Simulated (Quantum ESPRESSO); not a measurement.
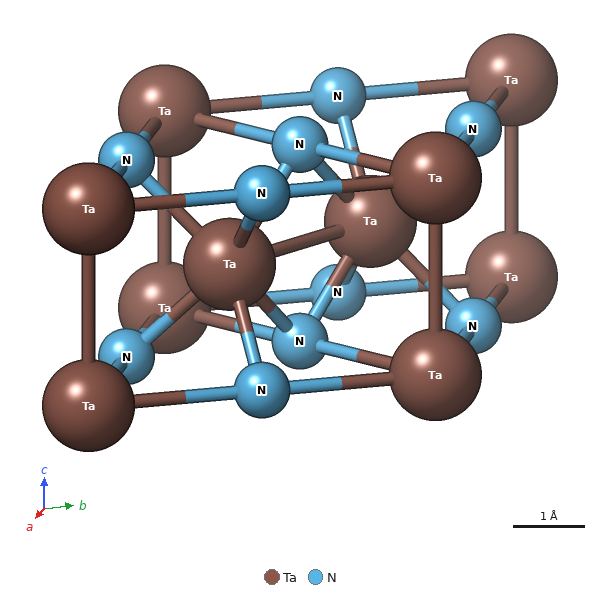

*The input geometry (ball-and-stick view of the cell of the calculation, seen slightly off an axis). An atom can appear more than once, as a periodic image.*

Single-point calculation of TaN

- system: TaN (P6/mmm, 6 atoms in the cell)
- method: Kohn-Sham DFT of a periodic cell, PBE, PseudoDojo 0.5 SR PBE stringent, no spin polarisation (Quantum ESPRESSO 7.5)

The structure derives from an entry of the Crystallography Open Database.

### Input file
```
&CONTROL
  calculation = 'scf'
  prefix = 'pwscf'
  outdir = './tmp'
  pseudo_dir = './pseudo'
  tprnfor = .true.
  tstress = .true.
  disk_io = 'nowf'
/
&SYSTEM
  ibrav = 0
  nat = 6
  ntyp = 2
  ecutwfc = 132
  nbnd = 62
  occupations = 'smearing'
  smearing = 'fd'
  degauss = 0.00367493
/
&ELECTRONS
  conv_thr = 1.2d-09
  electron_maxstep = 120
  mixing_beta = 0.5
/
ATOMIC_SPECIES
Ta   180.9479 Ta.upf
N     14.0070 N.upf
CELL_PARAMETERS angstrom
   5.1850002000    0.0000000000    0.0000000000
  -2.5925001000    4.4903418900    0.0000000000
   0.0000000000    0.0000000000    2.9080005300
ATOMIC_POSITIONS crystal
Ta     0.0000000000    0.0000000000    0.0000000000
Ta     0.3333333333    0.6666666667    0.5000000000
Ta     0.6666666667    0.3333333333    0.5000000000
N      0.5000000000    0.0000000000    0.0000000000
N      0.5000000000    0.5000000000    0.0000000000
N      0.0000000000    0.5000000000    0.0000000000
K_POINTS automatic
3 3 6 0 0 0
```

Hardware: 1 thread of Intel Xeon @ 2.70GHz, 189 GiB of memory available, shared host.

Launch command:
```bash
OMP_NUM_THREADS=1 pw.x -in pw.in > pw.out
```

### What the program printed
```
This program is part of the open-source Quantum ESPRESSO suite
     for quantum simulation of materials; please cite
         "P. Giannozzi et al., J. Phys.:Condens. Matter 21 395502 (2009);
         "P. Giannozzi et al., J. Phys.:Condens. Matter 29 465901 (2017);
         "P. Giannozzi et al., J. Chem. Phys. 152 154105 (2020);
          URL
     in publications or presentations arising from this work. More details at

     Message from routine setup:
     using ibrav=0 with symmetry is DISCOURAGED, use correct ibrav instead

     G-vector sticks info
     --------------------
     sticks:   dense  smooth     PW     G-vecs:    dense   smooth      PW
     Sum        3481    3481    979                93521    93521   14019

     Using Slab Decomposition

     bravais-lattice index     =            0
     lattice parameter (alat)  =       9.7982  a.u.
     unit-cell volume          =     456.8980 (a.u.)^3
     number of atoms/cell      =            6
     number of atomic types    =            2
     number of electrons       =        96.00
     number of Kohn-Sham states=           62
     kinetic-energy cutoff     =     132.0000  Ry
     charge density cutoff     =     528.0000  Ry
     scf convergence threshold =      1.2E-09
     mixing beta               =       0.5000
     number of iterations used =            8  plain     mixing
     Exchange-correlation= PBE
                           (   1   4   3   4   0   0   0)

     celldm(1)=   9.798230  celldm(2)=   0.000000  celldm(3)=   0.000000
     celldm(4)=   0.000000  celldm(5)=   0.000000  celldm(6)=   0.000000

     crystal axes: (cart. coord. in units of alat)
               a(1) = (   1.000000   0.000000   0.000000 )
               a(2) = (  -0.500000   0.866025   0.000000 )
               a(3) = (   0.000000   0.000000   0.560849 )

     reciprocal axes: (cart. coord. in units 2 pi/alat)
               b(1) = (  1.000000  0.577350 -0.000000 )
               b(2) = (  0.000000  1.154701  0.000000 )
               b(3) = (  0.000000 -0.000000  1.783012 )

     PseudoPot. # 1 for Ta read from file:
     Ta.upf
     Pseudo is Norm-conserving + core correction, Zval = 27.0
     Generated using ONCVPSP code by D. R. Hamann
     Using radial grid of 1450 points,  8 beta functions with:
                l(1) =   0
                l(2) =   0
                l(3) =   1
                l(4) =   1
                l(5) =   2
                l(6) =   2
                l(7) =   3
                l(8) =   3

     PseudoPot. # 2 for N  read from file:
     N.upf
     Pseudo is Norm-conserving + core correction, Zval =  5.0
     Generated using ONCVPSP code by D. R. Hamann
     Using radial grid of 1058 points,  4 beta functions with:
                l(1) =   0
                l(2) =   0
                l(3) =   1
                l(4) =   1

     atomic species   valence    mass     pseudopotential
     Ta               27.00   180.94790     Ta( 1.00)
     N                 5.00    14.00700     N ( 1.00)

     24 Sym. Ops., with inversion, found

   Cartesian axes

     site n.     atom                  positions (alat units)
         1        Ta     tau(   1) = (   0.0000000   0.0000000   0.0000000  )
         2        Ta     tau(   2) = (  -0.0000000   0.5773503   0.2804243  )
         3        Ta     tau(   3) = (   0.5000000   0.2886751   0.2804243  )
         4        N      tau(   4) = (   0.5000000   0.0000000   0.0000000  )
         5        N      tau(   5) = (   0.2500000   0.4330127   0.0000000  )
         6        N      tau(   6) = (  -0.2500000   0.4330127   0.0000000  )

     number of k points=    12  Fermi-Dirac smearing, width (Ry)=  0.0037
                       cart. coord. in units 2pi/alat
        k(    1) = (   0.0000000   0.0000000   0.0000000), wk =   0.0370370
        k(    2) = (   0.0000000   0.0000000   0.2971687), wk =   0.0740741
        k(    3) = (   0.0000000   0.0000000   0.5943374), wk =   0.0740741
        k(    4) = (   0.0000000   0.0000000  -0.8915061), wk =   0.0370370
        k(    5) = (   0.0000000   0.3849002   0.0000000), wk =   0.2222222
        k(    6) = (   0.0000000   0.3849002   0.2971687), wk =   0.4444444
        k(    7) = (   0.0000000   0.3849002   0.5943374), wk =   0.4444444
        k(    8) = (   0.0000000   0.3849002  -0.8915061), wk =   0.2222222
        k(    9) = (   0.3333333   0.5773503   0.0000000), wk =   0.0740741
        k(   10) = (   0.3333333   0.5773503   0.2971687), wk =   0.1481481
        k(   11) = (   0.3333333   0.5773503   0.5943374), wk =   0.1481481
        k(   12) = (   0.3333333   0.5773503  -0.8915061), wk =   0.0740741

     Dense  grid:    93521 G-vectors     FFT dimensions: (  72,  72,  45)

     Initial potential from superposition of free atoms

     starting charge      95.9972, renormalised to      96.0000
     Starting wfcs are   63 randomized atomic wfcs

     Self-consistent Calculation

     iteration #  1     ecut=   132.00 Ry     beta= 0.50
     Davidson diagonalization with overlap
     ethr =  1.00E-02,  avg # of iterations =  3.6

     total energy              =   -2007.38193420 Ry
     estimated scf accuracy    <       1.98052652 Ry

     iteration #  2     ecut=   132.00 Ry     beta= 0.50
     Davidson diagonalization with overlap
     ethr =  2.06E-03,  avg # of iterations =  2.6

     total energy              =   -2007.67978761 Ry
     estimated scf accuracy    <       2.24805963 Ry

     iteration #  3     ecut=   132.00 Ry     beta= 0.50
     Davidson diagonalization with overlap
     ethr =  2.06E-03,  avg # of iterations =  2.0

     total energy              =   -2008.11770489 Ry
     estimated scf accuracy    <       0.37153014 Ry

     iteration #  4     ecut=   132.00 Ry     beta= 0.50
     Davidson diagonalization with overlap
     ethr =  3.87E-04,  avg # of iterations =  1.4

     total energy              =   -2008.16059056 Ry
     estimated scf accuracy    <       0.01452115 Ry

     iteration #  5     ecut=   132.00 Ry     beta= 0.50
     Davidson diagonalization with overlap
     ethr =  1.51E-05,  avg # of iterations =  3.9

     total energy              =   -2008.16343178 Ry
     estimated scf accuracy    <       0.00138079 Ry

     iteration #  6     ecut=   132.00 Ry     beta= 0.50
     Davidson diagonalization with overlap
     ethr =  1.44E-06,  avg # of iterations =  4.5

     total energy              =   -2008.16353257 Ry
     estimated scf accuracy    <       0.00011296 Ry

     iteration #  7     ecut=   132.00 Ry     beta= 0.50
     Davidson diagonalization with overlap
     ethr =  1.18E-07,  avg # of iterations =  2.8

     total energy              =   -2008.16355464 Ry
     estimated scf accuracy    <       0.00000482 Ry

     iteration #  8     ecut=   132.00 Ry     beta= 0.50
     Davidson diagonalization with overlap
     ethr =  5.02E-09,  avg # of iterations =  2.0

     total energy              =   -2008.16355520 Ry
     estimated scf accuracy    <       0.00000113 Ry

     iteration #  9     ecut=   132.00 Ry     beta= 0.50
     Davidson diagonalization with overlap
     ethr =  1.17E-09,  avg # of iterations =  2.0

     total energy              =   -2008.16355535 Ry
     estimated scf accuracy    <       0.00000002 Ry

     iteration # 10     ecut=   132.00 Ry     beta= 0.50
     Davidson diagonalization with overlap
     ethr =  1.79E-11,  avg # of iterations =  3.5

     total energy              =   -2008.16355536 Ry
     estimated scf accuracy    <       0.00000001 Ry

     iteration # 11     ecut=   132.00 Ry     beta= 0.50
     Davidson diagonalization with overlap
     ethr =  1.14E-11,  avg # of iterations =  2.0

     End of self-consistent calculation

          k = 0.0000 0.0000 0.0000 ( 11655 PWs)   bands (ev):

   -45.7421 -45.6940 -45.4258 -12.6431 -12.6431 -12.2518 -12.2518 -12.0048
   -11.9160 -11.9160 -11.8650 -11.1701   2.5621   2.5919   2.6266   2.6268
     2.6586   2.6586   2.6602   2.6602   2.6771   2.6771   2.6894   2.6894
     2.7434   2.7436   2.7456   2.7658   2.8917   2.8917   2.9715   2.9715
     3.0416   5.1142   8.3734   8.3734  13.2827  16.3378  16.3378  17.3457
    17.3457  17.9682  20.3360  20.5174  20.5174  21.0112  21.4986  22.3155
    22.3155  24.3961  24.3961  24.8026  25.7301  25.7301  26.6723  26.8383
    26.8383  27.1987  27.1987  31.5651  31.5651  31.7356

          k = 0.0000 0.0000 0.2972 ( 11720 PWs)   bands (ev):

   -45.7303 -45.6826 -45.4166 -12.6039 -12.6039 -12.2510 -12.2104 -12.2104
   -12.0856 -11.9121 -11.9121 -11.3369   2.5693   2.5932   2.6270   2.6271
     2.6402   2.6402   2.6723   2.6723   2.6824   2.6824   2.7009   2.7009
     2.7324   2.7434   2.7436   2.7522   2.8900   2.8900   2.9780   2.9780
     3.0285   5.7102   8.1008   8.1008  14.2652  16.3226  16.3226  17.1762
    17.1762  17.5116  19.4218  19.4218  20.5735  21.1419  22.6314  22.8744
    22.8744  23.8164  23.8164  25.0998  26.1929  26.1929  26.9620  26.9620
    26.9684  28.2132  28.2132  30.3968  30.3968  32.6953

          k = 0.0000 0.0000 0.5943 ( 11666 PWs)   bands (ev):

   -45.7066 -45.6596 -45.3980 -12.7143 -12.5243 -12.5243 -12.5053 -12.1172
   -12.1172 -11.9138 -11.9138 -11.6585   2.5787   2.5958   2.6216   2.6216
     2.6273   2.6280   2.6635   2.6635   2.7076   2.7108   2.7108   2.7243
     2.7243   2.7269   2.7436   2.7449   2.8865   2.8865   2.9914   2.9914
     3.0048   7.0590   7.5641   7.5641  15.6351  15.8414  15.8414  16.5215
    17.0455  17.0455  19.0532  19.0532  21.4211  21.7824  21.7824  22.8358
    23.8966  23.8966  25.1513  26.0780  26.6222  26.6222  26.8754  26.8754
    27.6425  28.7177  28.7177  30.8586  30.8586  32.8054

          k = 0.0000 0.0000-0.8915 ( 11636 PWs)   bands (ev):

   -45.6947 -45.6481 -45.3886 -12.9331 -12.7057 -12.4838 -12.4838 -12.0586
   -12.0586 -11.9263 -11.9263 -11.8140   2.5820   2.5971   2.6131   2.6131
     2.6274   2.6284   2.6592   2.6592   2.6958   2.7163   2.7255   2.7255
     2.7366   2.7366   2.7436   2.7451   2.8847   2.8847   2.9939   2.9982
     2.9982   7.3006   7.3006   7.8952  14.5248  15.4433  15.4433  17.0498
    17.0498  17.9013  19.7886  19.7886  20.4165  20.4165  21.5709  24.4407
    24.4407  24.9765  25.3297  26.0958  26.0958  27.2224  27.2224  27.7591
    27.7591  28.0184  28.4980  31.4599  31.9611  32.6777

          k = 0.0000 0.3849 0.0000 ( 11697 PWs)   bands (ev):

   -45.7317 -45.7041 -45.4263 -12.6992 -12.5795 -12.2609 -12.1687 -11.9805
   -11.9743 -11.9403 -11.8943 -11.1721   2.5793   2.5993   2.6159   2.6193
     2.6565   2.6581   2.6604   2.6644   2.6741   2.6793   2.6827   2.6907
     2.7425   2.7437   2.7506   2.7620   2.8920   2.8921   2.9708   2.9714
     3.0415   5.7165   7.3956   8.4363  14.6187  15.2258  16.7594  17.2840
    17.7453  17.8513  18.4659  19.3439  19.7010  20.5939  22.0504  23.0835
    24.0843  25.0262  25.1382  25.6948  26.3378  26.3554  26.5103  27.0714
    27.1255  27.2779  27.5069  29.7365  29.8958  30.0196

          k = 0.0000 0.3849 0.2972 ( 11703 PWs)   bands (ev):

   -45.7200 -45.6926 -45.4169 -12.6524 -12.5403 -12.2493 -12.2124 -12.1380
   -12.1208 -11.9499 -11.9337 -11.3354   2.5835   2.6003   2.6166   2.6196
     2.6376   2.6455   2.6668   2.6748   2.6804   2.6840   2.6965   2.7022
     2.7376   2.7430   2.7440   2.7485   2.8902   2.8902   2.9774   2.9779
     3.0285   6.2207   7.4858   8.1570  14.8554  15.5982  16.4467  17.3869
    17.4163  17.6965  18.0091  18.7994  19.7315  21.0669  22.9603  23.2728
    23.7090  24.4133  25.3593  25.6132  26.1608  26.4371  26.6983  27.2461
    27.5060  27.6675  27.8572  29.5125  30.3995  31.5386

          k = 0.0000 0.3849 0.5943 ( 11721 PWs)   bands (ev):

   -45.6966 -45.6695 -45.3981 -12.6860 -12.5551 -12.5544 -12.4541 -12.1732
   -12.0731 -11.9259 -11.9231 -11.6470   2.5897   2.6022   2.6169   2.6177
     2.6207   2.6282   2.6560   2.6675   2.7095   2.7122   2.7139   2.7219
     2.7247   2.7253   2.7438   2.7448   2.8864   2.8866   2.9909   2.9912
     3.0049   7.2532   7.5110   7.6011  15.0946  15.7769  16.2591  16.7901
    16.9072  17.3795  18.2519  19.0451  19.9050  21.5492  21.7372  22.9496
    24.2146  25.3972  25.5085  26.1603  26.3166  26.7947  26.9496  27.3123
    27.9287  28.7360  29.6867  29.8054  30.5386  33.5083

          k = 0.0000 0.3849-0.8915 ( 11718 PWs)   bands (ev):

   -45.6849 -45.6580 -45.3886 -12.9000 -12.7557 -12.5042 -12.4178 -12.1480
   -12.0369 -11.9271 -11.9103 -11.7927   2.5922   2.6032   2.6078   2.6188
     2.6196   2.6208   2.6506   2.6638   2.7033   2.7141   2.7249   2.7276
     2.7348   2.7373   2.7441   2.7446   2.8845   2.8848   2.9942   2.9977
     2.9979   7.3267   7.4016   7.8618  14.8705  15.7826  15.9324  16.4567
    16.9593  17.5155  19.0819  19.4982  20.2269  20.2955  20.7957  23.0296
    24.8397  24.9935  26.3466  26.4245  27.2030  27.2419  27.4660  27.4682
    28.8363  28.9271  29.7374  31.1852  31.8095  32.1616

          k = 0.3333 0.5774 0.0000 ( 11682 PWs)   bands (ev):

   -45.7178 -45.7178 -45.4265 -12.6897 -12.4559 -12.4559 -12.1241 -11.9532
   -11.9532 -11.9340 -11.9340 -11.1731   2.5990   2.5990   2.6094   2.6094
     2.6544   2.6562   2.6669   2.6669   2.6734   2.6734   2.6816   2.6914
     2.7419   2.7441   2.7566   2.7566   2.8922   2.8922   2.9710   2.9710
     3.0414   6.5222   6.5222   8.3873  14.8886  16.2074  16.2074  17.2860
    17.3341  17.3341  18.4011  18.4011  20.4325  20.5649  22.4180  22.4180
    25.5951  25.5951  25.5980  25.6088  26.0127  26.1846  26.1846  26.8191
    26.8191  27.6112  28.4281  28.4281  30.2934  30.6257

          k = 0.3333 0.5774 0.2972 ( 11676 PWs)   bands (ev):

   -45.7062 -45.7062 -45.4171 -12.6514 -12.4181 -12.4181 -12.1736 -12.1736
   -12.0973 -11.9336 -11.9336 -11.3357   2.6009   2.6009   2.6100   2.6100
     2.6352   2.6560   2.6560   2.6775   2.6781   2.6901   2.6901   2.7028
     2.7427   2.7434   2.7434   2.7446   2.8902   2.8902   2.9775   2.9775
     3.0285   6.8735   6.8735   8.0904  15.0767  15.9357  15.9357  17.4458
    17.4458  17.5612  18.2141  18.2141  19.2511  21.3195  23.0019  23.0019
    24.8859  24.8859  25.3228  25.3527  26.2007  26.2007  26.8420  26.8420
    27.8481  27.9763  28.2557  28.2557  31.2137  31.8661

          k = 0.3333 0.5774 0.5943 ( 11715 PWs)   bands (ev):

   -45.6831 -45.6831 -45.3981 -12.6263 -12.6263 -12.5765 -12.3183 -12.3183
   -12.0433 -11.9189 -11.9189 -11.6468   2.6041   2.6041   2.6112   2.6112
     2.6136   2.6418   2.6418   2.6708   2.7080   2.7166   2.7166   2.7207
     2.7207   2.7256   2.7439   2.7452   2.8864   2.8864   2.9908   2.9908
     3.0050   7.4752   7.4752   7.4986  15.4488  15.4488  15.8098  17.2299
    17.2299  17.5722  17.8686  18.9096  18.9096  21.8636  21.9943  21.9943
    25.5490  25.5490  25.8829  26.2514  26.4968  26.4968  26.9113  26.9113
    28.6401  28.8823  28.8823  30.4841  30.5260  33.5607

          k = 0.3333 0.5774-0.8915 ( 11700 PWs)   bands (ev):

   -45.6714 -45.6714 -45.3886 -12.8330 -12.8330 -12.5414 -12.2743 -12.2743
   -12.0160 -11.9139 -11.9139 -11.7942   2.6036   2.6056   2.6056   2.6119
     2.6119   2.6348   2.6348   2.6676   2.7097   2.7097   2.7243   2.7313
     2.7313   2.7380   2.7442   2.7449   2.8846   2.8846   2.9943   2.9976
     2.9976   7.2071   7.7151   7.7151  15.6108  15.6108  16.5502  16.5502
    16.8563  16.9311  17.2340  19.8430  19.8430  21.0787  21.0787  21.7024
    26.1126  26.1126  26.2430  26.2430  26.2619  27.3753  27.3753  27.6781
    30.0485  30.1174  30.1390  30.1390  31.0847  32.3881

     the Fermi energy is    23.3545 ev

!    total energy              =   -2008.16355536 Ry
     estimated scf accuracy    <          5.9E-10 Ry
     smearing contrib. (-TS)   =      -0.00078902 Ry
     internal energy E=F+TS    =   -2008.16276634 Ry

     The total energy is F=E-TS. E is the sum of the following terms:
     one-electron contribution =    -966.39003558 Ry
     hartree contribution      =     606.34134925 Ry
     xc contribution           =    -333.74740206 Ry
     ewald contribution        =   -1314.36667795 Ry

     convergence has been achieved in  11 iterations

     Forces acting on atoms (cartesian axes, Ry/au):

     atom    1 type  1   force =     0.00000000    0.00000000    0.00000000
     atom    2 type  1   force =     0.00000000    0.00000000    0.00000000
     atom    3 type  1   force =    -0.00000000   -0.00000000    0.00000000
     atom    4 type  2   force =    -0.00000000    0.00000000   -0.00000000
     atom    5 type  2   force =     0.00000000   -0.00000000    0.00000000
     atom    6 type  2   force =     0.00000000   -0.00000000    0.00000000

     Total force =     0.000000     Total SCF correction =     0.000000

     Computing stress (Cartesian axis) and pressure

          total   stress  (Ry/bohr**3)                   (kbar)     P=      101.93
   0.00080615   0.00000000   0.00000000          118.59        0.00        0.00
   0.00000000   0.00080615   0.00000000            0.00      118.59        0.00
   0.00000000   0.00000000   0.00046640            0.00        0.00       68.61

=------------------------------------------------------------------------------=
   JOB DONE.
=------------------------------------------------------------------------------=
```

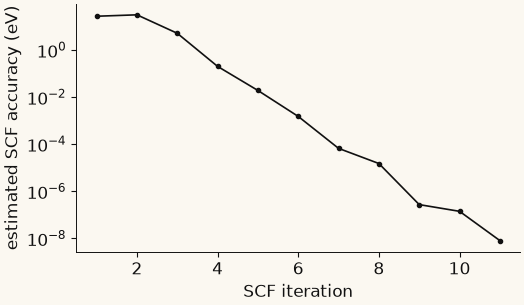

*Convergence of the self-consistent field: estimated SCF accuracy against the iteration.*

The field takes 11 iterations in all.

### Results in brief

| quantity | value |
| --- | --- |
| outcome | converged |
| space group (tolerance 0.01 Å) | P6/mmm (191) |
| electrons treated | 96 |
| free energy | −27322.4571 eV |
| Fermi energy | 23.355 eV |
| gap on the k-point mesh | none (metallic) |
| pressure | 10.19 GPa |
| largest force (length of the vector) | under 0.001 eV/Å |
| wall time | 2.9 min |
| peak memory | 0.36 GiB |

Points of doubt noted for this run: coarse mesh. Spin–orbit coupling is left out, which matters for Ta. The cell is under a pressure of 10.2 GPa at this level, so it is not at its equilibrium volume.
